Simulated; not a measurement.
Al2N2: single-point calculation

System: Al2N2, multiplicity 5.
Method: UKS BLYP-D4/def2-TZVP.

The geometry comes from this level: PBE0-D4/def2-TZVP.

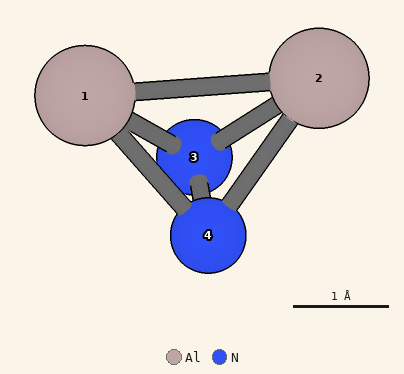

*The input geometry (ball-and-stick view, seen at a tilt; atoms are numbered from 1 in the order of the input). Sticks mark near contacts.*

Bond lengths as drawn: Al–Al 2.48 Å, Al–N 2.06 to 2.07 Å and N–N 1.26 Å.

Input file:
```yaml
crystal:
  periodic: [false, false, false]
  atoms:
    - {symbol: Al, position_ang: [1.151589, -0.074717, -0.887790]}
    - {symbol: Al, position_ang: [-0.799055, 1.215626, -0.061421]}
    - {symbol: N, position_ang: [0.185135, -0.309394, 0.922682]}
    - {symbol: N, position_ang: [-0.537679, -0.831516, 0.026530]}
basis:
  gaussian: {orbitals: def2-TZVP, initial_orbitals: start.molden}
magnetization: {spin_polarized: true, initial_magnetization: 4}
hamiltonian: {xc: {name: BLYP}, dispersion: d4}
scf: {omitted_lower_state_checks: [starts]}
output: {orbitals: {seedname: orbitals}}
```

Run on 4 threads of INTEL XEON PLATINUM @ 2.30GHz, 23 GiB of memory available, shared host.

Launched with:
```bash
dft run in.yaml --threads 4 --pin off --events-out ev --progress --plain --max-ram 3916MiB
```

What the program printed:
```
Functional definition: BLYP
  name "BLYP"
  cite "Becke, Phys. Rev. A 38, 3098 (1988) doi:10.1103/PhysRevA.38.3098"
  cite "Lee, Yang & Parr, Phys. Rev. B 37, 785 (1988) doi:10.1103/PhysRevB.37.785"
  parameter beta = 0.0042
  parameter a = 0.04918
  parameter b = 0.132
  parameter c = 0.2533
  parameter d = 0.349
  exchange = b88_x(beta = beta)
  correlation = lyp_c(a = a, b = b, c = c, d = d)
these checks for a lower state are left out or cut short: starts
828 factors; their error is unknown
mean field evaluation 1: about -16170.6507 eV, gradient 1.1e1 eV
mean field evaluation 2: about -16170.8662 eV, gradient 2.6e-1 eV
mean field evaluation 4: about -16170.8608 eV, gradient 2.1e-1 eV
mean field evaluation 8: about -16170.8609 eV, gradient 1.0e-5 eV
mean field -16170.86093434 eV, -594.2681783337 hartree, gradient 1.0e-5 eV, S^2 6.005298; 0 other end points of the search recorded, 0 dependent functions left out
reference -16170.86120375 eV, -594.2681882343 hartree; 22, 18 occupied and 114, 118 virtual orbitals, 828 factors
Total energy: -16171.08585497 eV, -594.2764440144 hartree
Checks for a lower state left out: starts
```

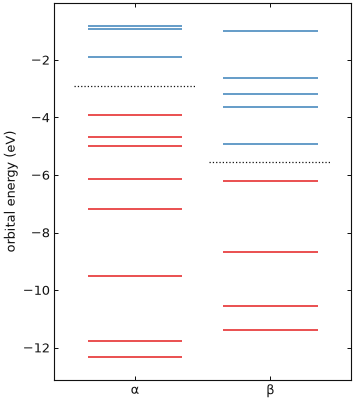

*Orbital energies near the frontier for α and β spins; the dotted line parts filled from empty levels, and levels within 0.02 eV of each other stand side by side.*

α: highest filled −3.91 eV, lowest empty −1.90 eV, 2.01 eV apart; β: highest filled −6.20 eV, lowest empty −4.92 eV, 1.28 eV apart.

Summary:

- outcome: converged
- total energy: −16171.0859 eV
- mean-field energy: −16170.8612 eV
- dispersion energy: −0.2247 eV
- ⟨S²⟩: 6.005
- SCF solution under orbital rotations: stable
- HOMO (either spin): −3.91 eV
- LUMO (either spin): −4.92 eV
- wall time: 0.8 s (CPU time 2.7 s)
- peak memory: 0.3 GiB

Hardware used: 4 threads of Intel Xeon Platinum 8581C. The machine was shared, and the program was a development build.
